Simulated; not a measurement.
# PbS: crystal structure

PbS, cubic, space group Fm3̄m (No. 225), with a = 5.935 Å. This is the relaxed structure, by PBE with D3(BJ) dispersion.

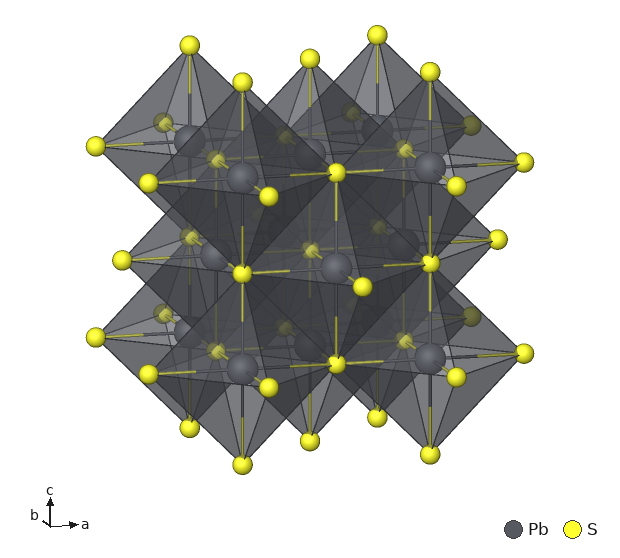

The Pb atoms sit inside the shaded polyhedra. Thin lines mark the conventional cell. Atoms beyond the cell are drawn where they complete the neighbours of those inside.

Each Pb has six S neighbours, 2.97 Å away, at the corners of a regular octahedron. The PbS₆ octahedra share edges and corners with one another. Each S is bound to six Pb. Taken together, the bonds run through the whole crystal in three dimensions.

With 4 formula units in a cell of 209.0 Å³ the density is 7.60 g/cm³.

Run time: 1.8 min on 4 threads of Intel Xeon at 2.50GHz (Skylake/Cascade Lake), shared host (cell relaxation, PBE+D3(BJ), PbS, 8 atoms, k-mesh 4×8×6, cutoff 420 eV).
